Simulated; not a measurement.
# ScTa3F: one candidate of a structure search, part 2 of 3

Aim: relax a trial structure of ScTa3F and see where it ends.

DFT PBE, scalar-relativistic, plane waves, PAW. The steps go on from the part before.

## Step 4: A loose first relaxation

Contents of input.yaml:

```yaml
crystal:
  lattice:
    - [4.08168509, 0.0, 0.0]
    - [0.0, 4.08168509, 0.0]
    - [0.0, 0.0, 4.08168509]
  atoms:
    - { symbol: Sc, position: [0.0, 0.0, 0.0] }
    - { symbol: Ta, position: [0.0, 0.0, 0.5] }
    - { symbol: Ta, position: [0.5, 0.0, 0.0] }
    - { symbol: Ta, position: [0.0, 0.5, 0.0] }
    - { symbol: F, position: [0.5, 0.5, 0.5] }
basis:
  ecutwfc: 420
kpoints:
  mp_grid: { grid: [4, 4, 4] }
hamiltonian:
  xc: pbe
scf:
  occupations: { method: gaussian, width: 0.1 }
  lower_state_search: "off"
output:
  forces: true
  stress: true
  eigenvalues: true
relax:
  adjacent_minimum: "off"
  f_tol: 0.04
  max_steps: 70
  cell: { stress_tol: 0.4 }
```

The run is started by

```bash
dft run input.yaml --threads 1 --pin off --max-ram 2560MiB --backend cpu --events-out ev --progress --plain --runs-dir out
```

Output:

```text
Warning: RAYON_NUM_THREADS=1 ignored (pool sized by the plan → 1); use --threads N
Engine: dft, x86_64-unknown-linux-gnu
Pseudopotentials: kind: paw
Pseudopotential: Sc, paw, valence charge 11, recommended cutoff 420 eV (normal), Sc.paw
Pseudopotential: Ta, paw, valence charge 13, recommended cutoff 420 eV (normal), Ta.paw
Pseudopotential: F, paw, valence charge 7, recommended cutoff 420 eV (normal), F.paw
Functional definition: PBE
  parameter kappa = 0.804
  parameter beta = 0.06672455060314922
  exchange = pbe_x(kappa = kappa, mu = beta*pi^2/3)
  correlation = pbe_c(beta = beta)
Crystal: 5 atoms, lattice volume = 68.001 Å³
Basis set: ecut = 420 eV, 1357 PW (Γ), exchange–correlation on 60×60×60 points (8 copies of the dense FFT grid, shifted against one another)
Bands: 35, of which v1, the nominal top of the filled ones, is band 29 counted from 1 (28 counted from 0)
Symmetry: 48 space group operations
Space group: Pm-3m (ITA 221), of the structure as read, at distance tolerance 4.1e-5 Å
k-points: 10 of 64
Non-local potential: Sc, projectors of the file, l = 0: 3, l = 1: 2, l = 2: 3, l = 3: 1
Non-local potential: Ta, projectors of the file, l = 0: 3, l = 1: 2, l = 2: 2, l = 3: 1
Non-local potential: F, projectors of the file, l = 0: 2, l = 1: 2, l = 2: 1
PAW form: soft (Blöchl's): semilocal exchange-correlation on the pseudo side does not see the compensation charge
PAW one-centre angular grid: Sc, 590 points (default); XC on 64 Gauss nodes
PAW one-centre angular grid: Ta, 590 points (default); XC on 64 Gauss nodes
PAW one-centre angular grid: F, 110 points (default); XC on 64 Gauss nodes
Initial density: superposition of atomic densities (neutral atoms: chi_scale 0, normalization atom), corrected by the library's trained network
Initial wavefunctions: pseudopotential atomic-orbital guess
Functional: x = pbe(κ = 0.804, μ = 0.2195149727645171), c = pbe(β = 0.06672455060314922)
SCF iter   1: F=—  HF=-32719.939998 eV  |F-HF|=—  |Δ(HF+E_count)|=         —  Δρ=3.61e-2  dr2=5.08e-1  ethr=1.77e-3  ⟨swp⟩=5.5  Hψ=1461  notcnv=0
preconditioner: auto → Resta (q_TF=auto, 2.649 Å⁻¹)  ε∞=17.9  [insulator: Δε(μ)=0.179 eV  Ē_g=5.258 eV  σ=0.100 eV  W_gap=0.52  n_scr=18 (ndim 8)  ℏωp=21.6 eV  f_vac=0.000  D(μ)=3.79/eV (n_scr^D=32)  ε∞_Penn≈17.9]
SCF iter   2: F=—  HF=-32719.880186 eV  |F-HF|=—  |Δ(HF+E_count)|=   5.98e-2  Δρ=2.01e-2  dr2=1.41e-1  ethr=8.92e-4  ⟨swp⟩=2.0  Hψ=483  notcnv=0  defer=6
preconditioner: auto → Kerker (q_TF=auto, 2.649 Å⁻¹)  [metal: Δε(μ)=0.063 eV  Ē_g=5.265 eV  σ=0.100 eV  W_gap=0.34  n_scr=18 (ndim 8)  ℏωp=21.6 eV  f_vac=0.000  D(μ)=3.71/eV (n_scr^D=32)]
SCF iter   3: F=—  HF=-32719.862096 eV  |F-HF|=—  |Δ(HF+E_count)|=   1.81e-2  Δρ=3.58e-3  dr2=8.80e-3  ethr=2.47e-4  ⟨swp⟩=1.5  Hψ=367  notcnv=0  defer=6
SCF iter   4: F=—  HF=-32719.860088 eV  |F-HF|=—  |Δ(HF+E_count)|=   2.01e-3  Δρ=9.93e-4  dr2=8.46e-4  ethr=1.54e-5  ⟨swp⟩=1.8  Hψ=376  notcnv=0  defer=6
SCF iter   5: F=—  HF=-32719.860040 eV  |F-HF|=—  |Δ(HF+E_count)|=   4.84e-5  Δρ=2.00e-4  dr2=4.59e-5  ethr=1.48e-6  ⟨swp⟩=2.0  Hψ=404  notcnv=0  defer=6
SCF iter   6: F=—  HF=-32719.860120 eV  |F-HF|=—  |Δ(HF+E_count)|=   8.04e-5  Δρ=7.09e-5  dr2=4.50e-6  ethr=8.06e-8  ⟨swp⟩=2.0  Hψ=440  notcnv=0  defer=7
SCF iter   7: F=—  HF=-32719.860120 eV  |F-HF|=—  |Δ(HF+E_count)|=   7.10e-7  Δρ=1.53e-5  dr2=2.70e-7  ethr=7.89e-9  ⟨swp⟩=2.0  Hψ=436  notcnv=0  defer=7
SCF iter   8: F=-32719.860120 eV  HF=-32719.860120 eV  |F-HF|=1.53e-8  |Δ(HF+E_count)|=   2.60e-8  Δρ=5.69e-6  dr2=2.63e-8  ethr=1.75e-10  ⟨swp⟩=8.4  Hψ=1299  notcnv=0
SCF 1 converged in 8 iterations: F = -32719.860120 eV  dr2 = 2.63e-8
relax step   1: F+E_penalty+E_count = -32719.86011960 eV  Δ(F+E_penalty+E_count) = +0.000e0 eV  max|allowed force component| = 1.125e-29 eV/Å  Δτ_max = 0.0000 Å  P = +90.030 GPa  Ω = 68.001 Å³  (8 SCF iters, dr2 threshold 1.00e-7 eV, accepted)
Crystal: 5 atoms, lattice volume = 78.439 Å³
Basis set: ecut = 420 eV, 1551 PW (Γ), exchange–correlation on 60×60×60 points (8 copies of the dense FFT grid, shifted against one another)
Initial density: handed on by an earlier stage of this run
Initial wavefunctions: those handed on with the density
SCF iter   1: F=—  HF=-32726.294472 eV  |F-HF|=—  |Δ(HF+E_count)|=         —  Δρ=8.98e-2  dr2=1.37e1  ethr=3.10e-3  ⟨swp⟩=8.1  Hψ=1541  notcnv=0
preconditioner: auto → Resta (q_TF=auto, 2.587 Å⁻¹)  ε∞=17.1  [insulator: Δε(μ)=0.208 eV  Ē_g=5.005 eV  σ=0.100 eV  W_gap=0.64  n_scr=26 (ndim 8)  ℏωp=20.1 eV  f_vac=0.000  D(μ)=5.38/eV (n_scr^D=56)  ε∞_Penn≈17.1]
SCF iter   2: F=—  HF=-32724.382712 eV  |F-HF|=—  |Δ(HF+E_count)|=    1.91e0  Δρ=2.17e-2  dr2=7.63e-1  ethr=3.10e-3  ⟨swp⟩=2.6  Hψ=631  notcnv=0  defer=10
preconditioner: auto → Kerker (q_TF=auto, 2.587 Å⁻¹)  [metal: Δε(μ)=0.045 eV  Ē_g=4.675 eV  σ=0.100 eV  W_gap=0.25  n_scr=26 (ndim 8)  ℏωp=20.1 eV  f_vac=0.000  D(μ)=8.27/eV (n_scr^D=92)]
SCF iter   3: F=—  HF=-32724.236609 eV  |F-HF|=—  |Δ(HF+E_count)|=   1.46e-1  Δρ=1.35e-2  dr2=3.66e-1  ethr=1.34e-3  ⟨swp⟩=1.8  Hψ=454  notcnv=0  defer=9
SCF iter   4: F=—  HF=-32724.120942 eV  |F-HF|=—  |Δ(HF+E_count)|=   1.16e-1  Δρ=3.76e-3  dr2=9.02e-3  ethr=6.43e-4  ⟨swp⟩=2.0  Hψ=478  notcnv=0  defer=9
SCF iter   5: F=—  HF=-32724.122624 eV  |F-HF|=—  |Δ(HF+E_count)|=   1.68e-3  Δρ=1.24e-3  dr2=7.68e-4  ethr=1.58e-5  ⟨swp⟩=2.0  Hψ=521  notcnv=0  defer=10
SCF iter   6: F=—  HF=-32724.122803 eV  |F-HF|=—  |Δ(HF+E_count)|=   1.78e-4  Δρ=2.78e-4  dr2=4.13e-5  ethr=1.35e-6  ⟨swp⟩=2.0  Hψ=435  notcnv=0  defer=10
SCF iter   7: F=—  HF=-32724.122888 eV  |F-HF|=—  |Δ(HF+E_count)|=   8.58e-5  Δρ=4.84e-5  dr2=1.15e-6  ethr=7.25e-8  ⟨swp⟩=2.0  Hψ=465  notcnv=0  defer=10
SCF iter   8: F=-32724.122889 eV  HF=-32724.122889 eV  |F-HF|=3.02e-9  |Δ(HF+E_count)|=   1.06e-6  Δρ=9.97e-6  dr2=7.23e-8  ethr=8.77e-10  ⟨swp⟩=9.1  Hψ=1549  notcnv=0
SCF 2 converged in 8 iterations: F = -32724.122889 eV  dr2 = 7.23e-8
relax step   2: F+E_penalty+E_count = -32724.12288945 eV  Δ(F+E_penalty+E_count) = -4.263e0 eV  max|allowed force component| = 7.062e-30 eV/Å  Δτ_max = 0.0000 Å  P = +46.072 GPa  Ω = 78.439 Å³  energy of the carried Pulay correction = -1.683e-2 eV  (8 SCF iters, dr2 threshold 5.00e-7 eV, accepted)
Crystal: 5 atoms, lattice volume = 89.855 Å³
Basis set: ecut = 420 eV, 1791 PW (Γ), exchange–correlation on 60×60×60 points (8 copies of the dense FFT grid, shifted against one another)
SCF iter   1: F=—  HF=-32728.265711 eV  |F-HF|=—  |Δ(HF+E_count)|=         —  Δρ=7.79e-2  dr2=1.24e1  ethr=3.10e-3  ⟨swp⟩=7.1  Hψ=1447  notcnv=0
preconditioner: auto → Kerker (q_TF=auto, 2.529 Å⁻¹)  [metal: Δε(μ)=0.023 eV  Ē_g=4.344 eV  σ=0.100 eV  W_gap=0.13  n_scr=26 (ndim 8)  ℏωp=18.8 eV  f_vac=0.000  D(μ)=5.63/eV (n_scr^D=56)]
SCF iter   2: F=—  HF=-32726.695757 eV  |F-HF|=—  |Δ(HF+E_count)|=    1.57e0  Δρ=1.98e-2  dr2=1.05e0  ethr=3.10e-3  ⟨swp⟩=2.2  Hψ=615  notcnv=0  defer=4
SCF iter   3: F=—  HF=-32726.517073 eV  |F-HF|=—  |Δ(HF+E_count)|=   1.79e-1  Δρ=1.26e-2  dr2=3.22e-1  ethr=1.85e-3  ⟨swp⟩=1.0  Hψ=430  notcnv=0  defer=6
SCF iter   4: F=—  HF=-32726.415374 eV  |F-HF|=—  |Δ(HF+E_count)|=   1.02e-1  Δρ=3.64e-3  dr2=1.45e-2  ethr=5.66e-4  ⟨swp⟩=2.0  Hψ=476  notcnv=0  defer=6
SCF iter   5: F=—  HF=-32726.415552 eV  |F-HF|=—  |Δ(HF+E_count)|=   1.78e-4  Δρ=9.54e-4  dr2=7.06e-4  ethr=2.55e-5  ⟨swp⟩=2.2  Hψ=510  notcnv=0  defer=8
SCF iter   6: F=—  HF=-32726.415867 eV  |F-HF|=—  |Δ(HF+E_count)|=   3.15e-4  Δρ=2.02e-4  dr2=3.56e-5  ethr=1.24e-6  ⟨swp⟩=2.0  Hψ=466  notcnv=0  defer=8
SCF iter   7: F=—  HF=-32726.416085 eV  |F-HF|=—  |Δ(HF+E_count)|=   2.19e-4  Δρ=5.47e-5  dr2=3.17e-6  ethr=6.24e-8  ⟨swp⟩=2.0  Hψ=454  notcnv=0  defer=8
SCF iter   8: F=-32726.416085 eV  HF=-32726.416085 eV  |F-HF|=1.44e-8  |Δ(HF+E_count)|=   2.30e-7  Δρ=9.27e-6  dr2=6.48e-8  ethr=8.77e-10  ⟨swp⟩=8.5  Hψ=1536  notcnv=0
SCF 3 converged in 8 iterations: F = -32726.416085 eV  dr2 = 6.48e-8
relax step   3: F+E_penalty+E_count = -32726.41608536 eV  Δ(F+E_penalty+E_count) = -2.293e0 eV  max|allowed force component| = 1.173e-29 eV/Å  Δτ_max = 0.0000 Å  P = +21.279 GPa  Ω = 89.855 Å³  energy of the carried Pulay correction = -3.272e-2 eV  (8 SCF iters, dr2 threshold 5.00e-7 eV, accepted)
[... 13 lines left out ...]
relax step   4: F+E_penalty+E_count = -32727.37423191 eV  Δ(F+E_penalty+E_count) = -9.581e-1 eV  max|allowed force component| = 6.835e-30 eV/Å  Δτ_max = 0.0000 Å  P = +3.939 GPa  Ω = 102.626 Å³  energy of the carried Pulay correction = -4.802e-2 eV  (9 SCF iters, dr2 threshold 5.00e-7 eV, accepted)
[... 12 lines left out ...]
relax step   5: F+E_penalty+E_count = -32727.41320335 eV  Δ(F+E_penalty+E_count) = -3.897e-2 eV  max|allowed force component| = 9.230e-30 eV/Å  Δτ_max = 0.0000 Å  P = +0.126 GPa  Ω = 106.046 Å³  energy of the carried Pulay correction = -5.175e-2 eV  (7 SCF iters, dr2 threshold 5.00e-7 eV, accepted)
[... 12 lines left out ...]
relax step   6: F+E_penalty+E_count = -32727.89670618 eV  Δ(F+E_penalty+E_count) = -4.835e-1 eV  max|allowed force component| = 1.688e-29 eV/Å  Δτ_max = 0.0000 Å  P = +4.996 GPa  Ω = 106.046 Å³  stress off target by 5.00e0 GPa  SCF on the basis re-selected at this cell (its energy is not comparable with the rows above)  (7 SCF iters)
[... 13 lines left out ...]
relax step   7: F+E_penalty+E_count = -32727.98447611 eV  Δ(F+E_penalty+E_count) = -8.777e-2 eV  max|allowed force component| = 9.387e-30 eV/Å  Δτ_max = 0.0000 Å  P = +1.488 GPa  Ω = 110.747 Å³  energy of the carried Pulay correction = -5.513e-3 eV  (7 SCF iters, dr2 threshold 5.00e-7 eV, accepted)
[... 12 lines left out ...]
relax step   8: F+E_penalty+E_count = -32727.99183911 eV  Δ(F+E_penalty+E_count) = -7.363e-3 eV  max|allowed force component| = 2.288e-30 eV/Å  Δτ_max = 0.0000 Å  P = +0.071 GPa  Ω = 112.975 Å³  energy of the carried Pulay correction = -8.831e-3 eV  (7 SCF iters, dr2 threshold 5.00e-7 eV, accepted)
Basis set: ecut = 420 eV, 2205 PW (Γ), exchange–correlation on 72×72×72 points (8 copies of the dense FFT grid, shifted against one another)
iter 1 solved again at ethr=8.44e-8 eV; its pass at ethr=3.10e-3 eV (dr2=4.81e-5 eV) is discarded
SCF iter   1: F=—  HF=-32728.000559 eV  |F-HF|=—  |Δ(HF+E_count)|=         —  Δρ=5.25e-4  dr2=3.59e-5  ethr=8.44e-8  ⟨swp⟩=3.1  Hψ=2247  notcnv=0
preconditioner: auto → Kerker (q_TF=auto, 2.434 Å⁻¹)  [metal: Δε(μ)=0.008 eV  Ē_g=3.001 eV  σ=0.100 eV  W_gap=0.05  n_scr=26 (ndim 8)  ℏωp=16.8 eV  f_vac=0.000  D(μ)=11.94/eV (n_scr^D=170)]
SCF iter   2: F=—  HF=-32728.001161 eV  |F-HF|=—  |Δ(HF+E_count)|=   6.02e-4  Δρ=2.44e-4  dr2=5.22e-6  ethr=6.29e-8  ⟨swp⟩=2.0  Hψ=411  notcnv=0
SCF iter   3: F=—  HF=-32728.001382 eV  |F-HF|=—  |Δ(HF+E_count)|=   2.21e-4  Δρ=4.34e-5  dr2=4.37e-7  ethr=9.15e-9  ⟨swp⟩=2.0  Hψ=437  notcnv=0
SCF iter   4: F=—  HF=-32728.001388 eV  |F-HF|=—  |Δ(HF+E_count)|=   6.03e-6  Δρ=2.01e-6  dr2=5.73e-9  ethr=7.67e-10  ⟨swp⟩=2.0  Hψ=439  notcnv=0
iter 5 did not close the SCF: its close was put off for the readings that it lacked (scf_convergence_deferred on its scf_iter line)
SCF iter   5: F=-32728.001388 eV  HF=-32728.001388 eV  |F-HF|=1.09e-10  |Δ(HF+E_count)|=   2.24e-9  Δρ=6.84e-7  dr2=6.32e-10  ethr=1.01e-11  ⟨swp⟩=2.0  Hψ=472  notcnv=0
SCF iter   6: F=-32728.001388 eV  HF=-32728.001388 eV  |F-HF|=1.46e-11  |Δ(HF+E_count)|=  2.47e-10  Δρ=1.62e-7  dr2=5.37e-11  ethr=1.11e-12  ⟨swp⟩=2.3  Hψ=1139  notcnv=0
SCF 9 converged in 6 iterations: F = -32728.001388 eV  dr2 = 5.37e-11
relax step   9: F+E_penalty+E_count = -32728.00138777 eV  Δ(F+E_penalty+E_count) = -9.549e-3 eV  max|allowed force component| = 4.710e-30 eV/Å  Δτ_max = 0.0000 Å  P = +0.099 GPa  Ω = 112.975 Å³  stress off target by 9.91e-2 GPa  SCF on the basis re-selected at this cell (its energy is not comparable with the rows above)  (6 SCF iters)
basis re-selected at this cell: Δ(F+E_penalty+E_count) = -9.549e-3 eV, ΔP = +0.028 GPa vs the last step (what re-selecting the basis moved, of the pressure what is left beyond the Pulay correction that the steps carried, after the strain that the cell walked since its last selection, with what the two solves' SCF thresholds leave and, on support functions, any second-order correction that the steps lacked; it is no measure of the basis error at this ecutwfc). The dense FFT grid was sized anew with the basis: this SCF ran on 36×36×36 points, the steps before it on 32×32×32, so part of this shift can come from that change (see relax.cell in the input reference). This SCF's stress stands 9.91e-2 GPa from its target on what of the cell is left free (relax.cell.stress_tol is 4.00e-1 GPa) and its largest allowed force component is 4.71e-30 eV/Å (relax.f_tol is 4.00e-2 eV/Å): within both
SCF converged after 6 iterations
Free energy (F): -32728.001388 eV
Harris-Foulkes:  -32728.001388 eV  (|F-HF|=1.46e-11)
Internal energy: -32727.941689 eV  (E = F + TS)
E sigma→0 (E₀):  -32727.971538 eV
Entropy (-TS):   -0.059699 eV (-11.940 meV/atom)
Fermi energy:    10.243377 eV
--- Per-component energies (eV) ---
  E_band       = -790.885096
  E_kinetic    = 1561.397965
  E_local      = -4391.979113  (includes V_loc(G=0)·N_el)
  E_nonlocal   = 208.458709
  E_hartree    = 1593.490768
  E_xc         = -832.151504
  E_vxc        = -833.946406  (∫ρ·V_xc dr)
  E_paw        = -26346.425478  (= ΣΔE_a)
  E_vpaw       = -521.800434  (= ΣTr[D̂ρ^β])
  E_aug_tail   = 0.002402  (compensation charges beyond the density's cutoff)
  E_ewald      = -4520.735438
  E_smearing   = -0.059699  (= −TS)
  E_closure    = -0.000000  (closes the sum)
  Σ components = -32728.001388   (vs F -32728.001388, Δ=0.00e0)
--- Forces (eV/Å), atoms counted from 1 ---
  atom   1  Sc     0.00000000     0.00000000     0.00000000
  atom   2  Ta     0.00000000     0.00000000     0.00000000
  atom   3  Ta     0.00000000     0.00000000     0.00000000
  atom   4  Ta     0.00000000     0.00000000     0.00000000
  atom   5  F      0.00000000     0.00000000     0.00000000
  max |Σ_I F_I| component: 8.00e-30 eV/Å
--- Stress (GPa, compression-positive) ---
        0.099052      -0.000000       0.000000
       -0.000000       0.099052      -0.000000
        0.000000      -0.000000       0.099052
  P = ⅓ Tr σ = 0.0991 GPa (0.991 kbar)
--- Band table (eV; the first three rows and the last of 10) ---
  k-point 0: bands = ["-58.1542", "-58.1386", "-58.1386", "-36.6051", "-24.7938", "-24.7938", "-24.7938", "-24.6551", "-24.6551", "-24.6551", "-24.5704", "-24.5704", "-24.5704", "-15.3089", "-15.3089", "-15.3089", "-11.1414", "5.1333", "7.1600", "7.1600", "7.1600", "7.2766", "7.2766", "7.2766", "8.2486", "8.2486", "9.2086", "9.3700", "9.3700", "11.7101", "11.7101", "11.7101", "13.2182", "13.2182", "13.2182"]
  k-point 1: bands = ["-58.1521", "-58.1405", "-58.1386", "-36.6150", "-24.7767", "-24.7767", "-24.7309", "-24.6595", "-24.6595", "-24.6558", "-24.5830", "-24.5830", "-24.5471", "-15.4951", "-15.3140", "-15.3140", "-11.1396", "5.4327", "7.0200", "7.0200", "7.1382", "7.3473", "7.8516", "7.8516", "8.4547", "8.5377", "9.4446", "9.5460", "10.0395", "11.4255", "11.4255", "11.4940", "11.6773", "11.8732", "11.8732"]
  k-point 2: bands = ["-58.1490", "-58.1435", "-58.1386", "-36.6248", "-24.7548", "-24.7548", "-24.6859", "-24.6681", "-24.6681", "-24.6565", "-24.5962", "-24.5962", "-24.5034", "-15.6811", "-15.3191", "-15.3191", "-11.1377", "5.6482", "6.9674", "6.9674", "7.4233", "7.6877", "8.0234", "8.7131", "8.7131", "8.7977", "9.6829", "10.0786", "10.1342", "10.1342", "10.4873", "11.2814", "11.5329", "11.7520", "11.8647"]
  k-point 9: bands = ["-58.1435", "-58.1435", "-58.1435", "-36.6644", "-24.7393", "-24.7393", "-24.7393", "-24.5984", "-24.5984", "-24.5984", "-24.5294", "-24.4898", "-24.4898", "-15.7049", "-15.7049", "-15.7049", "-11.1364", "6.9536", "6.9536", "6.9536", "7.8083", "7.8083", "7.8083", "9.2977", "10.1673", "10.1673", "10.1673", "11.0245", "11.0245", "11.0245", "11.5724", "11.8522", "11.8522", "11.8522", "12.3179"]
--- Relaxed structure (7 steps of the walk, 7 accepted, 2 SCFs on fresh bases) ---
  F+E_penalty+E_count = -32728.00138777 eV   max|allowed force component| = 4.710e-30 eV/Å   (the final SCF, on the basis selected at the relaxed cell)
  cell:  # Å, volume = 112.9750 Å³
    - [4.834232157821933, -1.376964678598421e-32, -2.5679065925163146e-33]
    - [-1.0174577556461372e-32, 4.834232157821933, 1.0271626370065257e-33]
    - [-1.5407439555097887e-33, 8.9876730738071e-34, 4.834232157821933]
  atoms:
    - { symbol: Sc, position: [-1.5052403619003469e-37, -3.194795869032661e-37, 4.915070568867677e-38] }
    - { symbol: Ta, position: [-3.962775646021193e-37, -1.3516444057700143e-37, 0.5] }
    - { symbol: Ta, position: [0.5, -7.372605833290889e-38, 4.915070566457798e-38] }
    - { symbol: Ta, position: [3.4098302037852437e-37, 0.5, -1.3516444059738928e-37] }
    - { symbol: F, position: [0.5, 0.5, 0.5] }
```

Wall time 61 s (1 thread of Intel Xeon at 2.50GHz (Skylake/Cascade Lake), shared host); peak memory 0.43 GiB.

The steps of the relaxation:

```csv
step,E - E(step 1) (eV/cell),largest force component (eV/Å),pressure (GPa),volume (Å³)
1,0.0000,0.0000,90.03,68.00
2,-4.2628,0.0000,46.07,78.44
3,-6.5560,0.0000,21.28,89.86
4,-7.5141,0.0000,3.94,102.63
5,-7.5531,0.0000,0.13,106.05
6,-8.0366,0.0000,5.00,106.05
7,-8.1244,0.0000,1.49,110.75
8,-8.1317,0.0000,0.07,112.98
9,-8.1413,0.0000,0.10,112.98
```

Step 1 is the start. Steps 6, 9 each repeat the geometry before them on a plane-wave basis chosen anew, so the energy can jump there without any move.

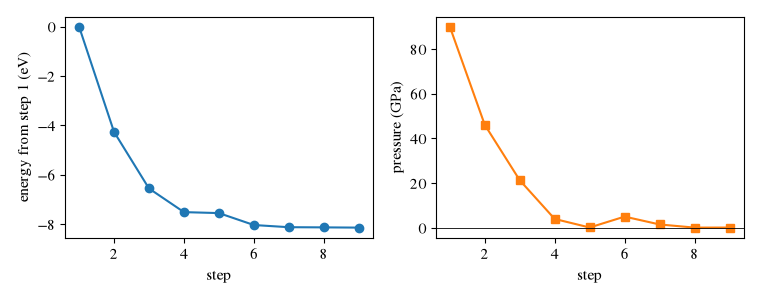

Energy and pressure along the relaxation.

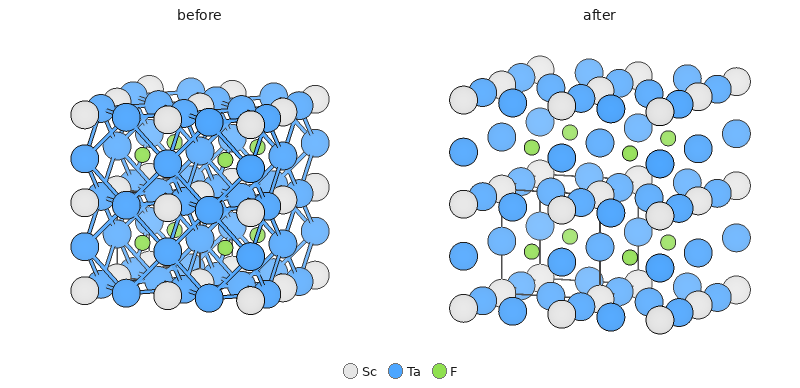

The structure before (left) and after (right) the relaxation, drawn at the same scale.

|  | before | after | change |
| --- | --- | --- | --- |
| a (Å) | 4.082 | 4.834 | +18.4 % |
| b (Å) | 4.082 | 4.834 | +18.4 % |
| c (Å) | 4.082 | 4.834 | +18.4 % |
| volume (Å³/atom) | 13.60 | 22.60 | +66.1 % |
| shortest distance (Å) | 2.041 | 2.417 | +18.4 % |
| space group (0.01 Å) | Pm-3m | Pm-3m | same |

Forces and stress were held to the start's 48 operations: a distortion of lower symmetry was not tested.

(Part 2 of 3 ends here.)
